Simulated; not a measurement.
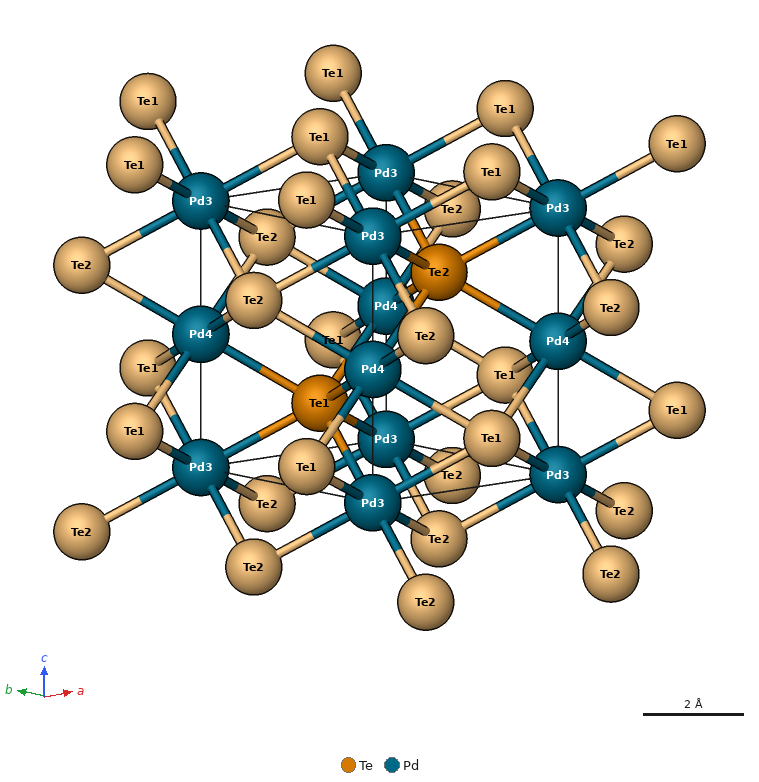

Figure 1. The structure (ball-and-stick view of the cell of the calculation, seen at an oblique angle; neighbours outside the cell are drawn fainter; atoms are numbered from 1 in the order of the input). An atom can appear more than once, as a periodic image.

## Single-point calculation, with input and output: PdTe (part 1 of 2)

- system: PdTe (P6₃/mmc, 4 atoms in the cell)
- method: DFT, PBE, plane waves, PAW, spin-polarised

The structure derives from an entry of the Crystallography Open Database. Figures and captions count atoms from 1; the log counts them from 0 in places.

**The input**
```yaml
crystal:
  lattice:
    - [4.162798436396, 1.08012556013e-10, 1.51750004936e-34]
    - [-2.081399218291, 3.605089196699, -4.959113061176e-35]
    - [2.072953973058e-34, 4.145907946115e-35, 5.642775686713]
  atoms:
    - { symbol: Te, position: [0.3333333333333, 0.6666666666667, 0.25], spin: 1.0 }
    - { symbol: Te, position: [0.6666666666667, 0.3333333333333, 0.75], spin: -4.0 }
    - { symbol: Pd, position: [3.247212358967e-35, -7.671385090291e-37, 1.20259581642e-35], spin: -2.0 }
    - { symbol: Pd, position: [1.463411965187e-34, -4.951530374565e-36, 0.5], spin: 4.0 }
basis:
  ecutwfc: 420
  ecutrho_ratio: 4
kpoints:
  mp_grid: { grid: [6, 6, 4] }
hamiltonian:
  xc: pbe
scf:
  occupations: { method: fermi_dirac, width: 0.2 }
output:
  forces: true
  stress: true
  write_density: true
  write_potential: true
  elf: true
  volumetric_format: npy
magnetization:
  spin_polarized: true
```

Launched with:
```bash
dft run input.yaml --threads 4 --pin off --max-ram 8192MiB --backend cpu --events-out ev --progress --plain --runs-dir out
```

**Output**
```
band count auto-derived: 50 (N_el = 68.0; filled up to band 34; 48 by the electrons, moments and atoms)
Engine: dft, aarch64-unknown-linux-gnu
Pseudopotentials: kind: paw
Pseudopotential: Te, paw, valence charge 16, recommended cutoff 420 eV (normal), Te.paw
Pseudopotential: Pd, paw, valence charge 18, recommended cutoff 420 eV (normal), Pd.paw
Functional definition: PBE
  parameter kappa = 0.804
  parameter beta = 0.06672455060314922
  exchange = pbe_x(kappa = kappa, mu = beta*pi^2/3)
  correlation = pbe_c(beta = beta)
Crystal: 4 atoms, lattice volume = 84.683 Å³
Basis set: ecut = 420 eV, 1645 PW (Γ), exchange–correlation on 60×60×80 points (8 copies of the dense FFT grid, shifted against one another)
Bands: 50, of which v1, the nominal top of the filled ones, is band 34 counted from 1 (33 counted from 0)
Symmetry: 6 space group operations
Space group: P3m1 (ITA 156), of the structure as read, at distance tolerance 4.4e-5 Å
Magnetic group: BNS 156.49 (UNI 1279), of the structure as read, at distance tolerance 4.4e-5 Å
k-points: 24 of 144 (time reversal used)
Non-local potential: Te, projectors of the file, l = 0: 2, l = 1: 2, l = 2: 2, l = 3: 2
Non-local potential: Pd, projectors of the file, l = 0: 2, l = 1: 2, l = 2: 2, l = 3: 1
PAW form: soft (Blöchl's): semilocal exchange-correlation on the pseudo side does not see the compensation charge
PAW one-centre angular grid: Te, 590 points (default); XC on 64 Gauss nodes
PAW one-centre angular grid: Pd, 590 points (default); XC on 64 Gauss nodes
Initial density: superposition of atomic densities (chi_scale 0.1, normalization cell)
Starting moments: Σ|m| = 11 μB on 4 of 4 sites
Initial wavefunctions: pseudopotential atomic-orbital guess
Functional: x = pbe(κ = 0.804, μ = 0.2195149727645171), c = pbe(β = 0.06672455060314922)
SCF iter   1: F=—  HF=-27906.280927 eV  |F-HF|=—  |Δ(HF+E_count)|=         —  Δρ=1.80e-1 (↑1.80e-1 ↓1.48e-1)  dr2=2.18e1  dr2_m=1.77e1  M=0.399 μB ∫|m|=2.391 μB  β_m=0.30  ethr=3.10e-3  ⟨swp⟩=8.0  Hψ=11051  notcnv=0  defer=91
preconditioner: auto → Kerker (q_TF=auto, 2.630 Å⁻¹)  [metal: Δε(μ)=0.033 eV  Ē_g=11.992 eV  σ=0.200 eV  W_gap=0.04  n_scr=22 (ndim 8)  ℏωp=22.8 eV  f_vac=0.009  D(μ)=2.70/eV (n_scr^D=22)]
spin=Collinear: Kerker preconditioning applied to the charge; magnetization (m = ρ↑ − ρ↓) channel mixes plain (no charge-response kernel on spin).
SCF iter   2: F=—  HF=-27904.935024 eV  |F-HF|=—  |Δ(HF+E_count)|=    1.35e0  Δρ=1.22e-1 (↑1.22e-1 ↓1.17e-1)  dr2=3.01e0  dr2_m=1.05e1  M=0.094 μB ∫|m|=1.569 μB  β_m=0.30  ethr=3.10e-3  ⟨swp⟩=2.7  Hψ=4628  notcnv=0  defer=217
SCF iter   3: F=—  HF=-27905.582123 eV  |F-HF|=—  |Δ(HF+E_count)|=   6.47e-1  Δρ=8.95e-2 (↑8.83e-2 ↓8.95e-2)  dr2=1.72e-1  dr2_m=6.04e0  M=0.048 μB ∫|m|=1.104 μB  β_m=0.30  ethr=3.10e-3  ⟨swp⟩=2.0  Hψ=3418  notcnv=0  defer=276
SCF iter   4: F=—  HF=-27906.238247 eV  |F-HF|=—  |Δ(HF+E_count)|=   6.56e-1  Δρ=6.68e-2 (↑6.46e-2 ↓6.68e-2)  dr2=7.55e-2  dr2_m=3.31e0  M=0.029 μB ∫|m|=0.863 μB  β_m=0.30  ethr=2.53e-4  ⟨swp⟩=1.8  Hψ=2748  notcnv=0  defer=276
SCF iter   5: F=—  HF=-27906.615983 eV  |F-HF|=—  |Δ(HF+E_count)|=   3.78e-1  Δρ=4.89e-2 (↑4.89e-2 ↓4.78e-2)  dr2=7.78e-3  dr2_m=1.81e0  M=0.029 μB ∫|m|=0.683 μB  β_m=0.30  ethr=1.11e-4  ⟨swp⟩=2.0  Hψ=3899  notcnv=0  defer=277
SCF iter   6: F=—  HF=-27906.824845 eV  |F-HF|=—  |Δ(HF+E_count)|=   2.09e-1  Δρ=3.69e-2 (↑3.53e-2 ↓3.69e-2)  dr2=1.40e-2  dr2_m=1.01e0  M=0.017 μB ∫|m|=0.534 μB  β_m=0.30  ethr=1.14e-5  ⟨swp⟩=2.0  Hψ=3950  notcnv=0  defer=281
SCF iter   7: F=—  HF=-27906.941468 eV  |F-HF|=—  |Δ(HF+E_count)|=   1.17e-1  Δρ=2.73e-2 (↑2.64e-2 ↓2.73e-2)  dr2=1.88e-3  dr2_m=5.60e-1  M=0.015 μB ∫|m|=0.427 μB  β_m=0.30  ethr=1.14e-5  ⟨swp⟩=2.0  Hψ=2831  notcnv=0  defer=281
Mixer restart at iter 7: flushing history
spin-set hold released at iteration 7 (site moments contracting): the magnetisation degrees of freedom join the quasi-Newton model from the next iteration; the mixer history was flushed
SCF iter   8: F=—  HF=-27907.008732 eV  |F-HF|=—  |Δ(HF+E_count)|=   6.73e-2  Δρ=2.03e-2 (↑2.00e-2 ↓2.03e-2)  dr2=6.97e-4  dr2_m=3.15e-1  M=0.012 μB ∫|m|=0.339 μB  β_m=0.65  ethr=2.76e-6  ⟨swp⟩=2.0  Hψ=3339  notcnv=0  defer=281
SCF iter   9: F=—  HF=-27907.102192 eV  |F-HF|=—  |Δ(HF+E_count)|=   9.35e-2  Δρ=1.98e-3 (↑1.36e-3 ↓1.98e-3)  dr2=8.45e-4  dr2_m=2.11e-3  M=0.001 μB ∫|m|=0.050 μB  β_m=0.82  ethr=1.03e-6  ⟨swp⟩=3.0  Hψ=4531  notcnv=0  defer=281
SCF iter  10: F=—  HF=-27907.103582 eV  |F-HF|=—  |Δ(HF+E_count)|=   1.39e-3  Δρ=1.23e-3 (↑1.23e-3 ↓5.18e-4)  dr2=3.09e-3  dr2_m=1.55e-4  M=0.000 μB ∫|m|=0.016 μB  β_m=0.75  ethr=1.03e-6  ⟨swp⟩=2.0  Hψ=4047  notcnv=0  defer=281
SCF iter  11: F=—  HF=-27907.103331 eV  |F-HF|=—  |Δ(HF+E_count)|=   2.52e-4  Δρ=3.65e-4 (↑1.37e-4 ↓3.65e-4)  dr2=2.13e-4  dr2_m=2.53e-5  M=-0.000 μB ∫|m|=0.007 μB  β_m=0.75  ethr=1.03e-6  ⟨swp⟩=2.0  Hψ=3662  notcnv=0  defer=281
SCF iter  12: F=—  HF=-27907.103329 eV  |F-HF|=—  |Δ(HF+E_count)|=   1.52e-6  Δρ=7.88e-5 (↑3.17e-5 ↓7.88e-5)  dr2=7.85e-6  dr2_m=1.70e-6  M=-0.000 μB ∫|m|=0.002 μB  β_m=0.88  ethr=3.13e-7  ⟨swp⟩=1.5  Hψ=2302  notcnv=0  defer=281
SCF iter  13: F=—  HF=-27907.103292 eV  |F-HF|=—  |Δ(HF+E_count)|=   3.72e-5  Δρ=1.79e-5 (↑1.79e-5 ↓1.49e-5)  dr2=8.89e-7  dr2_m=5.26e-8  M=-0.000 μB ∫|m|=0.000 μB  β_m=0.74  ethr=1.16e-8  ⟨swp⟩=2.1  Hψ=2944  notcnv=0  defer=281
SCF iter  14: F=—  HF=-27907.103292 eV  |F-HF|=—  |Δ(HF+E_count)|=   6.22e-8  Δρ=2.70e-6 (↑2.03e-6 ↓2.70e-6)  dr2=3.69e-8  dr2_m=1.96e-9  M=-0.000 μB ∫|m|=0.000 μB  β_m=0.87  ethr=1.47e-10  ⟨swp⟩=14.4  Hψ=17743  notcnv=0
SCF iter  15: F=—  HF=-27907.103292 eV  |F-HF|=—  |Δ(HF+E_count)|=   1.11e-9  Δρ=1.02e-6 (↑1.02e-6 ↓9.19e-7)  dr2=8.35e-9  dr2_m=1.60e-10  M=0.000 μB ∫|m|=0.000 μB  β_m=0.94  ethr=5.43e-11  ⟨swp⟩=7.0  Hψ=10215  notcnv=0
SCF iter  16: F=-27907.103292 eV  HF=-27907.103292 eV  |F-HF|=1.00e-9  |Δ(HF+E_count)|=  4.33e-10  Δρ=5.13e-7 (↑5.13e-7 ↓4.25e-7)  dr2=1.49e-9  dr2_m=2.77e-11  M=0.000 μB ∫|m|=0.000 μB  ethr=1.23e-11  ⟨swp⟩=6.5  Hψ=9404  notcnv=0
SCF 1 converged in 16 iterations: F = -27907.103292 eV  dr2 = 1.49e-9
  greatest PAW one-centre occupation: 0.999 electrons in one spin orbital (limit 2), on the Pd atom at site 2 (counted from 0), in its partial waves of l = 0
```

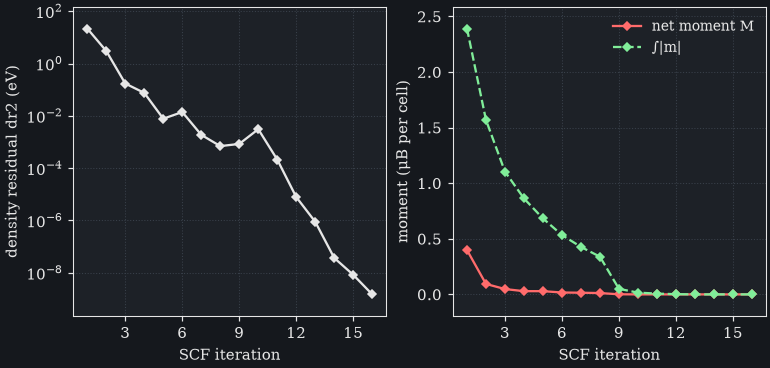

Figure 2. Convergence of the self-consistent field: density residual dr2 and magnetic moment against the SCF iteration. The residual comes down, with one marked jump up, by a factor of about 4, at step 10. The net moment goes from 0.4 to 0.0 μB per cell, and ∫|m| falls to zero.

```
WARN: the starting moments were not kept: the SCF closed with an absolute magnetisation of 5.3e-6 μB, where they sum to 11 μB in size (4 sites). That is at most 0.1 of that sum. Measured as dr2_m measures the in/out step, that magnetisation stands 3.4e-12 eV from none, at or under the dr2_threshold of 1.0e-7 eV: it is no larger than a step whose dr2_m would equal this threshold. The system may hold no moment; this SCF shows only that its start led to no more than that. To try another start: raise the starting moments (crystal.atoms[].spin, magnetization.per_species, magnetization.initial_magnetization, or on a non-collinear deck that types none of these the spinor_matrix: blocks that start its atoms; where the total moment is fixed, keep their sum and leave initial_magnetization as it is; typed ones take the place of any that the run laid by itself, positive ones on a crystal's lanthanoids without a Hubbard term where scf.initial_density.shell_occupations: [] is typed) or, if the notice of its spin-set hold's release reads "site moments contracting" or "site moments show no strong build", lengthen the hold (scf.mixing.spin_hold: { on: { confirm: 4 } }). Each may lead to a state that holds a moment. A second SCF, from the converged charge density, with the starting moments and any scf.initial_density.shell_occupations laid on it anew, would have followed, and was not run: the deck does not ask for one (magnetization.retry_lost_moments is false, the default). To let it run, set magnetization.retry_lost_moments: true and run the deck again, where that key's refused combinations let it; where memory then withholds it, that run's warning says so.
SCF converged after 16 iterations
Magnetization: 0.0000 μB (34.0000 up, 34.0000 down)
Absolute magnetization: 0.0000 μB (∫|ρ↑−ρ↓|, with the PAW one-centre terms)
Spin contamination: 0.0000 ħ² per cell (⟨S²⟩ above its minimum at these occupations)
Per-site moments (μB) at R_I (Å): [(-8.250161467461305e-8, 1.1495624039978967), (-6.572863592874734e-7, 1.1495624039978967), (1.3542131317193717e-6, 1.1495624039978967), (4.4945507552362775e-7, 1.1495624039978967)]
Free energy (F): -27907.103292 eV
Harris-Foulkes:  -27907.103292 eV  (|F-HF|=1.00e-9)
Internal energy: -27906.812534 eV  (E = F + TS)
E sigma→0 (E₀):  -27906.957913 eV
Entropy (-TS):   -0.290758 eV (-72.689 meV/atom)
Fermi energy:    14.944076 eV
```

Run time: the run behind this (4 atoms in its input) took 11 s of wall time on 4 threads of Arm Neoverse V1, with a peak memory of 0.49 GiB. The host was shared, so the time is rough. The program was a development build.
